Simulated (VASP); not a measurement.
# The band structure of CdO

Monteponite (CdO) in the cubic space group Fm3̄m; a = 4.695 Å. The bands below were taken from an LDA calculation with spin–orbit coupling by VASP (a plane-wave cutoff of 460 eV and 8 × 8 × 8 k-points). Dots are the computed points. Zero is the Fermi level.

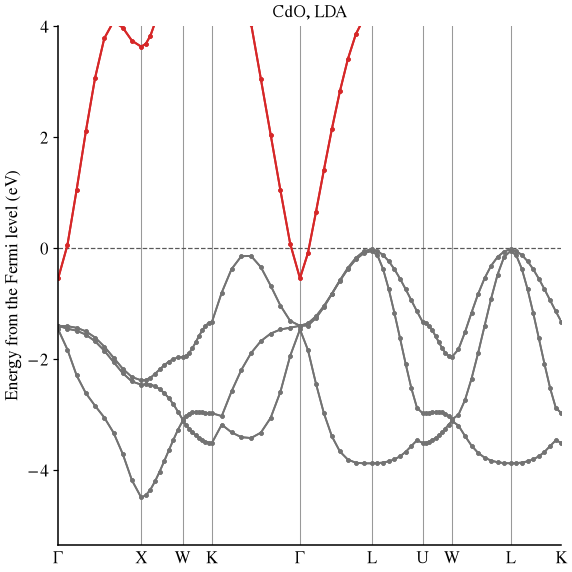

There is no gap: one band passes through the Fermi level on the path, each holding both spins. It runs from −0.54 eV at Γ to 6.37 eV between W and L (about 44 % of the way from W).

Run time: 16 s on 4 MPI ranks of Intel Xeon Platinum 8559C (Emerald Rapids), shared host (VASP, SCF and bands, LDA, spin-orbit, CdO, 2 atoms, k-mesh 8×8×8, cutoff 460 eV).
